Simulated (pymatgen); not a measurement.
# X-ray and neutron powder patterns of Ca₃Co₂O₆

Ca₃Co₂O₆, trigonal, space group R3̄c (No. 167), a = 9.043 Å and c = 10.409 Å (computed by DFT). Both patterns were computed from this one structure by kinematic theory, for Cu Kα radiation (1.5418 Å) and neutrons of 1.494 Å (nuclear scattering alone). The axis Q = 4π sin θ/λ doesn’t depend on the wavelength, so lines of the same planes stand at the same place.

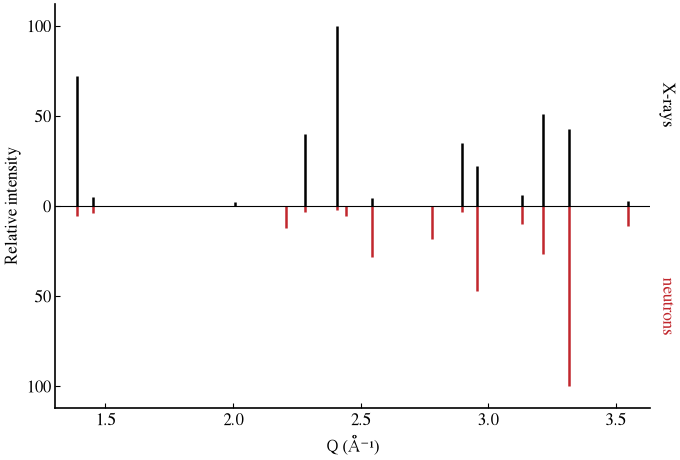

In the range that both cover, (300) (d = 2.610 Å) is the strongest line with X-rays and (223) (d = 1.894 Å) with neutrons. (223) goes from 43 % with X-rays to 100 % with neutrons. (300) goes from 100 % with X-rays to 2 % with neutrons. X-rays scatter from electrons, so Co with 27 of them outweighs O with 8, and the atoms' scattering falls off towards high Q. Neutrons scatter from nuclei, without such a fall-off, and with scattering lengths that have nothing to do with the number of electrons: 2.5 fm for Co, 4.7 fm for Ca and 5.8 fm for O. The X-ray pattern was computed with the atoms at rest, the neutron pattern with B factors of 0.9 to 1.4 Å². Both patterns are scaled to their strongest line in the range shown; lines under about 2 % are missing.

Wall times of the underlying runs (pymatgen, Ca3Co2O6), all on 1 thread of AMD EPYC 9R45 (Zen 5), shared host:

| run | wall time |
| --- | --- |
| X-ray powder pattern | 1.1 s |
| neutron powder pattern | 1.1 s |
